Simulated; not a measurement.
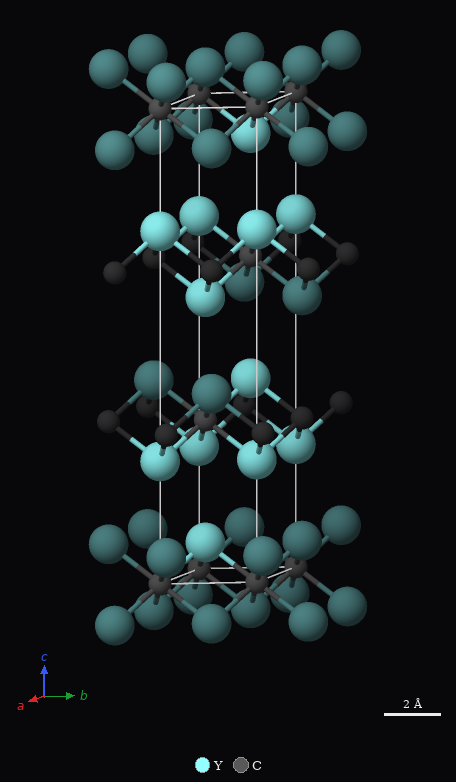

**Figure 1.** The structure as given in the input (ball-and-stick view of the cell 3 times as large as that of the calculation, set on its symmetry axes, seen slightly off an axis; neighbours outside the cell are drawn fainter). An atom can appear more than once, as a periodic image. Near neighbours in the periodic cell (some may lie outside the picture): Y has 3 C at 2.41 Å; C has 6 Y at 2.41 Å.

# Geometry relaxation, with input and output: Y2C (part 1 of 2)

- system: Y2C (R-3m, 3 atoms in the cell)
- method: DFT, PBEsol, PAW with the program's default frozen-core files, scalar-relativistic, no spin polarisation

The structure derives from an entry of the Crystallography Open Database. Its volume is 0.90 times that of the source entry. It belongs to a series of runs on one base structure; here: shape and atoms relaxed at 0.9 of the volume.

### Input
```yaml
crystal:
  lattice:
    - [1.749867443, 1.0102864392, 5.781350435]
    - [-1.749867443, 1.0102864392, 5.781350435]
    - [0.0, -2.0205728786, 5.781350435]
  atoms:
    - { symbol: "Y", position: [0.25793, 0.25793, 0.25793] }
    - { symbol: "Y", position: [0.74207, 0.74207, 0.74207] }
    - { symbol: C, position: [0.0, 0.0, 0.0] }
kpoints:
  mp_grid: { grid: [12, 12, 12] }
scf:
  occupations: { method: fermi_dirac, width: 0.05 }
hamiltonian:
  xc: pbesol
  pseudopotentials: { kind: paw }
output:
  forces: true
  stress: true
  write_density: true
  write_potential: true
  elf: true
  volumetric_format: npy
relax:
  f_tol: 0.01
  max_steps: 30
  cell: { stress_tol: 0.07, fix: [volume] }
```

Run as:
```bash
dft run input.yaml --threads 1 --pin off --max-ram 3072MiB --backend cpu --events-out ev --progress --plain --runs-dir out
```

### Output
```
basis.fft_grid_basis auto: the FFT boxes are laid along the combinations [[1, -1, 0], [0, 1, 0], [0, -1, 1]] of the cell's own vectors, 3.500, 6.124 and 3.500 Å long. The dense box has 24×45×24 points. Along the cell's own vectors, as sized, it would have 45×45×45, 3.52 times as many. Of the 12 symmetry operations that the crystal satisfies within crystal.symmetry.tolerance (time reversal apart; of a slab, those that keep its plane) the dense box along the cell's own vectors carries 12, and the one as laid loses 8 of those. basis.fft_grid_basis: typed keeps the cell's own vectors: state it where this run's energies or levels are differenced outside the engine with another run's, or held beside a run that keeps those vectors. Those combinations have planes normal to reciprocal vector 3, as the cell's own vectors have. Each planar average written beside output.write_density, output.write_potential has a row for each plane of the box: 24. The volumetric files lie along those combinations, not along the cell's own vectors: a cube or XSF file states them, and fields.json those of NumPy files.
Engine: dft, x86_64-unknown-linux-gnu
Pseudopotentials: kind: paw
Pseudopotential: Y, paw, valence charge 11, recommended cutoff 420 eV (normal), Y.paw
Pseudopotential: C, paw, valence charge 4, recommended cutoff 420 eV (normal), C.paw
Functional definition: PBEsol
  exchange = pbesol_x
  correlation = pbesol_c
Crystal: 3 atoms, lattice volume = 61.324 Å³
Basis set: ecut = 420 eV, 1213 PW (Γ), FFT grids on a1−a2, a2, −a2+a3, exchange–correlation on 48×90×48 points (8 copies of the dense FFT grid, shifted against one another)
Bands: 17, of which v1, the nominal top of the filled ones, is band 13 counted from 1 (12 counted from 0)
Symmetry: 12 space group operations
Space group: R-3m (ITA 166), of the structure as read, at distance tolerance 3.9e-5 Å
k-points: 189 of 1728
Non-local potential: Y, projectors of the file, l = 0: 3, l = 1: 2, l = 2: 2, l = 3: 1
Non-local potential: C, projectors of the file, l = 0: 2, l = 1: 2, l = 2: 1
PAW form: soft (Blöchl's): semilocal exchange-correlation on the pseudo side does not see the compensation charge
PAW frozen core: Y, regenerated for the run's functional, and the local potential with it (the file was generated under x = pbe(κ = 0.804, μ = 0.2195149727645171), c = pbe(β = 0.06672455060314922))
PAW frozen core: C, regenerated for the run's functional, and the local potential with it (the file was generated under x = pbe(κ = 0.804, μ = 0.2195149727645171), c = pbe(β = 0.06672455060314922))
PAW one-centre angular grid: Y, 590 points (default); XC on 64 Gauss nodes
PAW one-centre angular grid: C, 110 points (default); XC on 64 Gauss nodes
Initial density: superposition of atomic densities (neutral atoms: chi_scale 0, normalization atom), corrected by the library's trained network
Initial wavefunctions: pseudopotential atomic-orbital guess
Functional: x = pbesol(κ = 0.804, μ = 0.12345679012345678), c = pbesol(β = 0.046)
SCF iter   1: F=—  HF=-7837.728628 eV  |F-HF|=—  |Δ(HF+E_count)|=         —  Δρ=7.65e-3  dr2=5.32e-2  ethr=1.77e-3  ⟨swp⟩=5.4  Hψ=14586  notcnv=0
preconditioner: auto → Kerker (q_TF=auto, 2.365 Å⁻¹)  [metal: Δε(μ)=0.002 eV  Ē_g=15.294 eV  σ=0.050 eV  W_gap=0.01  n_scr=16 (ndim 8)  ℏωp=22.2 eV  f_vac=0.000  D(μ)=3.33/eV (n_scr^D=28)]
SCF iter   2: F=—  HF=-7837.716834 eV  |F-HF|=—  |Δ(HF+E_count)|=   1.18e-2  Δρ=1.66e-3  dr2=1.47e-3  ethr=2.05e-4  ⟨swp⟩=1.9  Hψ=5568  notcnv=0
SCF iter   3: F=—  HF=-7837.716868 eV  |F-HF|=—  |Δ(HF+E_count)|=   3.39e-5  Δρ=8.39e-4  dr2=3.83e-4  ethr=5.65e-6  ⟨swp⟩=2.0  Hψ=3798  notcnv=0
SCF iter   4: F=—  HF=-7837.716900 eV  |F-HF|=—  |Δ(HF+E_count)|=   3.19e-5  Δρ=1.24e-4  dr2=1.12e-5  ethr=1.47e-6  ⟨swp⟩=2.5  Hψ=5061  notcnv=0
SCF iter   5: F=—  HF=-7837.716899 eV  |F-HF|=—  |Δ(HF+E_count)|=   4.80e-7  Δρ=3.01e-5  dr2=5.45e-7  ethr=4.31e-8  ⟨swp⟩=2.1  Hψ=4073  notcnv=0
SCF iter   6: F=-7837.716899 eV  HF=-7837.716899 eV  |F-HF|=1.58e-9  |Δ(HF+E_count)|=   8.43e-8  Δρ=7.69e-6  dr2=2.79e-8  ethr=3.85e-10  ⟨swp⟩=8.0  Hψ=18492  notcnv=0
SCF 1 converged in 6 iterations: F = -7837.716899 eV  dr2 = 2.79e-8
  greatest PAW one-centre occupation: 0.993 electrons in one spin orbital (limit 2), on the Y atom at site 1 (counted from 0), in its partial waves of l = 0
relax step   1: F+E_penalty+E_count = -7837.71689909 eV  Δ(F+E_penalty+E_count) = +0.000e0 eV  max|allowed force component| = 3.184e-1 eV/Å  Δτ_max = 0.0000 Å  P = +6.865 GPa  Ω = 61.324 Å³  fix = [volume]  reactions: volume +6.865 GPa  (6 SCF iters, dr2 threshold 1.00e-7 eV, accepted)
Basis set: ecut = 420 eV, 1191 PW (Γ), FFT grids on a1−a2, a2, −a2+a3, exchange–correlation on 48×90×48 points (8 copies of the dense FFT grid, shifted against one another)
Initial density: handed on by an earlier stage of this run
Initial wavefunctions: those handed on with the density
iter 1 solved again at ethr=2.05e-3 eV; its pass at ethr=3.10e-3 eV (dr2=5.34e-1 eV) is discarded
SCF iter   1: F=—  HF=-7837.652419 eV  |F-HF|=—  |Δ(HF+E_count)|=         —  Δρ=1.68e-2  dr2=5.35e-1  ethr=2.05e-3  ⟨swp⟩=1.0  Hψ=23421  notcnv=0
preconditioner: auto → Kerker (q_TF=auto, 2.365 Å⁻¹)  [metal: Δε(μ)=0.001 eV  Ē_g=15.105 eV  σ=0.050 eV  W_gap=0.00  n_scr=16 (ndim 8)  ℏωp=22.2 eV  f_vac=0.000  D(μ)=3.67/eV (n_scr^D=36)]
SCF iter   2: F=—  HF=-7837.584766 eV  |F-HF|=—  |Δ(HF+E_count)|=   6.77e-2  Δρ=4.67e-3  dr2=4.59e-2  ethr=2.05e-3  ⟨swp⟩=2.0  Hψ=4413  notcnv=0
SCF iter   3: F=—  HF=-7837.577483 eV  |F-HF|=—  |Δ(HF+E_count)|=   7.28e-3  Δρ=2.42e-3  dr2=1.80e-2  ethr=1.77e-4  ⟨swp⟩=1.7  Hψ=4583  notcnv=0
SCF iter   4: F=—  HF=-7837.573297 eV  |F-HF|=—  |Δ(HF+E_count)|=   4.19e-3  Δρ=5.40e-4  dr2=3.22e-4  ethr=6.91e-5  ⟨swp⟩=2.6  Hψ=5344  notcnv=0
SCF iter   5: F=—  HF=-7837.573227 eV  |F-HF|=—  |Δ(HF+E_count)|=   7.00e-5  Δρ=1.16e-4  dr2=5.55e-6  ethr=1.24e-6  ⟨swp⟩=2.0  Hψ=4177  notcnv=0
SCF iter   6: F=—  HF=-7837.573227 eV  |F-HF|=—  |Δ(HF+E_count)|=   2.20e-7  Δρ=2.39e-5  dr2=3.83e-7  ethr=2.13e-8  ⟨swp⟩=2.1  Hψ=4289  notcnv=0
SCF iter   7: F=-7837.573227 eV  HF=-7837.573227 eV  |F-HF|=5.79e-9  |Δ(HF+E_count)|=   9.69e-9  Δρ=4.20e-6  dr2=1.69e-8  ethr=1.15e-9  ⟨swp⟩=7.6  Hψ=17805  notcnv=0
SCF 2 converged in 7 iterations: F = -7837.573227 eV  dr2 = 1.69e-8
relax step   2: F+E_penalty+E_count = -7837.57322717 eV  Δ(F+E_penalty+E_count) = +1.437e-1 eV  max|allowed force component| = 1.546e0 eV/Å  Δτ_max = 0.0737 Å  P = +3.177 GPa  Ω = 61.324 Å³  energy of the carried Pulay correction = +1.308e-16 eV  fix = [volume]  (7 SCF iters, dr2 threshold 3.00e-7 eV, rejected (line search))
Basis set: ecut = 420 eV, 1207 PW (Γ), FFT grids on a1−a2, a2, −a2+a3, exchange–correlation on 48×90×48 points (8 copies of the dense FFT grid, shifted against one another)
iter 1 solved again at ethr=9.32e-4 eV; its pass at ethr=3.10e-3 eV (dr2=2.42e-1 eV) is discarded
SCF iter   1: F=—  HF=-7837.773107 eV  |F-HF|=—  |Δ(HF+E_count)|=         —  Δρ=1.19e-2  dr2=2.48e-1  ethr=9.32e-4  ⟨swp⟩=1.0  Hψ=22789  notcnv=0
preconditioner: auto → Kerker (q_TF=auto, 2.365 Å⁻¹)  [metal: Δε(μ)=0.006 eV  Ē_g=5.345 eV  σ=0.050 eV  W_gap=0.03  n_scr=16 (ndim 8)  ℏωp=15.0 eV  f_vac=0.000  D(μ)=3.07/eV (n_scr^D=28)]
SCF iter   2: F=—  HF=-7837.736138 eV  |F-HF|=—  |Δ(HF+E_count)|=   3.70e-2  Δρ=3.91e-3  dr2=4.11e-2  ethr=9.32e-4  ⟨swp⟩=2.0  Hψ=4558  notcnv=0
SCF iter   3: F=—  HF=-7837.728990 eV  |F-HF|=—  |Δ(HF+E_count)|=   7.15e-3  Δρ=1.70e-3  dr2=8.99e-3  ethr=1.58e-4  ⟨swp⟩=1.4  Hψ=3489  notcnv=0
SCF iter   4: F=—  HF=-7837.726751 eV  |F-HF|=—  |Δ(HF+E_count)|=   2.24e-3  Δρ=3.51e-4  dr2=1.18e-4  ethr=3.46e-5  ⟨swp⟩=2.4  Hψ=4592  notcnv=0
SCF iter   5: F=—  HF=-7837.726726 eV  |F-HF|=—  |Δ(HF+E_count)|=   2.52e-5  Δρ=7.29e-5  dr2=3.87e-6  ethr=4.54e-7  ⟨swp⟩=2.2  Hψ=4725  notcnv=0
SCF iter   6: F=—  HF=-7837.726725 eV  |F-HF|=—  |Δ(HF+E_count)|=   6.31e-7  Δρ=1.68e-5  dr2=2.08e-7  ethr=1.49e-8  ⟨swp⟩=2.1  Hψ=4222  notcnv=0
SCF iter   7: F=—  HF=-7837.726725 eV  |F-HF|=—  |Δ(HF+E_count)|=   3.90e-9  Δρ=3.60e-6  dr2=1.14e-8  ethr=7.99e-10  ⟨swp⟩=2.7  Hψ=4820  notcnv=0
SCF iter   8: F=—  HF=-7837.726725 eV  |F-HF|=—  |Δ(HF+E_count)|=  6.33e-10  Δρ=5.78e-7  dr2=2.50e-10  ethr=4.37e-11  ⟨swp⟩=1.4  Hψ=3493  notcnv=0
SCF iter   9: F=-7837.726725 eV  HF=-7837.726725 eV  |F-HF|=5.46e-12  |Δ(HF+E_count)|=  7.28e-12  Δρ=1.30e-7  dr2=8.20e-12  ethr=1.00e-12  ⟨swp⟩=5.8  Hψ=13084  notcnv=0
SCF 3 converged in 9 iterations: F = -7837.726725 eV  dr2 = 8.20e-12
relax step   3: F+E_penalty+E_count = -7837.72672547 eV  Δ(F+E_penalty+E_count) = -9.826e-3 eV  max|allowed force component| = 9.602e-3 eV/Å  Δτ_max = 0.0104 Å  P = +6.263 GPa  Ω = 61.324 Å³  fix = [volume]  reactions: volume +6.263 GPa  (9 SCF iters, accepted)
iter 1 solved again at ethr=2.33e-7 eV; its pass at ethr=3.10e-3 eV (dr2=6.05e-5 eV) is discarded
SCF iter   1: F=—  HF=-7837.726912 eV  |F-HF|=—  |Δ(HF+E_count)|=         —  Δρ=2.54e-4  dr2=6.79e-5  ethr=2.33e-7  ⟨swp⟩=2.3  Hψ=20726  notcnv=0
preconditioner: auto → Kerker (q_TF=auto, 2.365 Å⁻¹)  [metal: Δε(μ)=0.003 eV  Ē_g=15.327 eV  σ=0.050 eV  W_gap=0.02  n_scr=16 (ndim 8)  ℏωp=22.2 eV  f_vac=0.000  D(μ)=3.17/eV (n_scr^D=28)]
SCF iter   2: F=—  HF=-7837.726902 eV  |F-HF|=—  |Δ(HF+E_count)|=   1.00e-5  Δρ=1.19e-4  dr2=1.51e-5  ethr=2.33e-7  ⟨swp⟩=2.0  Hψ=3940  notcnv=0
SCF iter   3: F=—  HF=-7837.726899 eV  |F-HF|=—  |Δ(HF+E_count)|=   2.55e-6  Δρ=3.98e-5  dr2=2.90e-6  ethr=5.81e-8  ⟨swp⟩=1.1  Hψ=3244  notcnv=0
SCF iter   4: F=-7837.726898 eV  HF=-7837.726899 eV  |F-HF|=7.97e-8  |Δ(HF+E_count)|=   5.61e-7  Δρ=1.01e-5  dr2=1.25e-7  ethr=5.88e-10  ⟨swp⟩=6.5  Hψ=18877  notcnv=0
SCF 4 converged in 4 iterations: F = -7837.726898 eV  dr2 = 1.25e-7
relax step   4: F+E_penalty+E_count = -7837.72689843 eV  Δ(F+E_penalty+E_count) = -1.730e-4 eV  max|allowed force component| = 5.031e-3 eV/Å  Δτ_max = 0.0015 Å  P = +6.309 GPa  Ω = 61.324 Å³  energy of the carried Pulay correction = +1.006e-17 eV  fix = [volume]  reactions: volume +6.309 GPa  (4 SCF iters, dr2 threshold 1.53e-7 eV, accepted)
Initial wavefunctions: pseudopotential atomic-orbital guess (no wavefunctions were taken with the density)
iter 1 solved again at ethr=3.70e-7 eV; its pass at ethr=3.10e-3 eV (dr2=9.62e-5 eV) is discarded
SCF iter   1: F=—  HF=-7837.726933 eV  |F-HF|=—  |Δ(HF+E_count)|=         —  Δρ=2.81e-5  dr2=1.74e-7  ethr=3.70e-7  ⟨swp⟩=3.1  Hψ=22293  notcnv=0
preconditioner: auto → Kerker (q_TF=auto, 2.365 Å⁻¹)  [metal: Δε(μ)=0.003 eV  Ē_g=15.323 eV  σ=0.050 eV  W_gap=0.01  n_scr=16 (ndim 8)  ℏωp=22.2 eV  f_vac=0.000  D(μ)=3.17/eV (n_scr^D=28)]
SCF iter   2: F=—  HF=-7837.726933 eV  |F-HF|=—  |Δ(HF+E_count)|=   2.94e-7  Δρ=1.53e-5  dr2=7.47e-8  ethr=6.70e-10  ⟨swp⟩=2.2  Hψ=4883  notcnv=0
SCF iter   3: F=—  HF=-7837.726933 eV  |F-HF|=—  |Δ(HF+E_count)|=   3.84e-8  Δρ=2.16e-6  dr2=3.60e-9  ethr=2.87e-10  ⟨swp⟩=2.4  Hψ=4316  notcnv=0
SCF iter   4: F=—  HF=-7837.726933 eV  |F-HF|=—  |Δ(HF+E_count)|=   1.03e-9  Δρ=1.28e-6  dr2=6.79e-10  ethr=1.39e-11  ⟨swp⟩=2.0  Hψ=4150  notcnv=0
SCF iter   5: F=-7837.726933 eV  HF=-7837.726933 eV  |F-HF|=3.27e-11  |Δ(HF+E_count)|=  1.65e-10  Δρ=2.84e-7  dr2=5.02e-11  ethr=1.00e-12  ⟨swp⟩=3.7  Hψ=15266  notcnv=0
SCF 5 converged in 5 iterations: F = -7837.726933 eV  dr2 = 5.02e-11
relax step   5: F+E_penalty+E_count = -7837.72693329 eV  Δ(F+E_penalty+E_count) = -3.486e-5 eV  max|allowed force component| = 4.752e-3 eV/Å  Δτ_max = 0.0000 Å  P = +6.309 GPa  Ω = 61.324 Å³  fix = [volume]  reactions: volume +6.309 GPa  stress off target by 1.90e-2 GPa on what of the cell is left free  SCF on the basis re-selected at this cell (its energy is not comparable with the rows above)  (5 SCF iters)
```

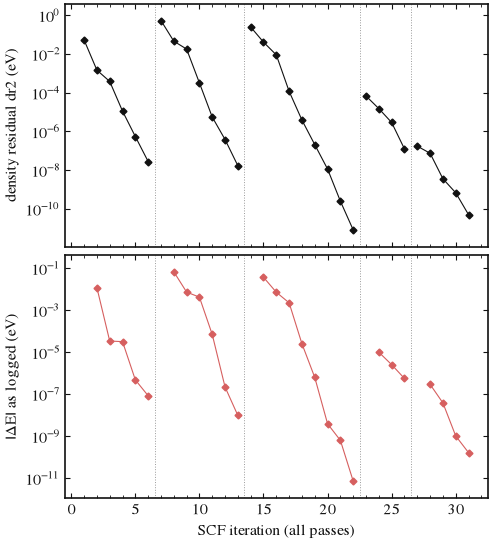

**Figure 2.** Convergence of the self-consistent field: density residual dr2 and size of the energy change against the SCF iteration. The dotted lines part the SCF passes of the relaxation: geometry steps, rejected trials and re-solves on a re-selected basis. The 5 passes take 4 to 9 iterations each, 31 in all.

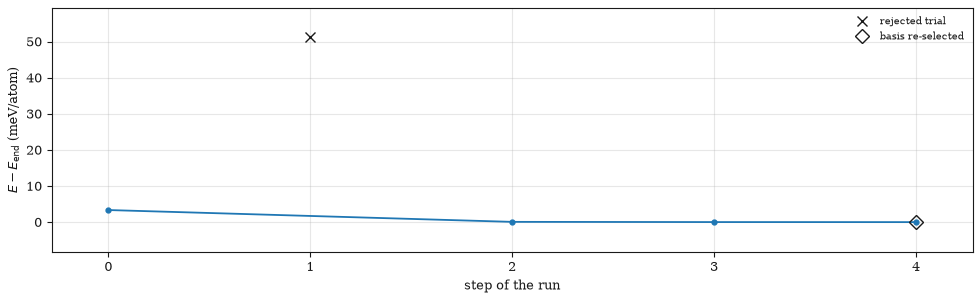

**Figure 3.** Progress of the relaxation, step by step (the first geometry is step 0 here and step 1 in the log).

Run time: the run behind this (3 atoms in its input) took 25 s of wall time on one thread of Intel Xeon 6975P-C (Granite Rapids), with a peak memory of 0.54 GiB. The host was shared with other jobs. The program was a development build.
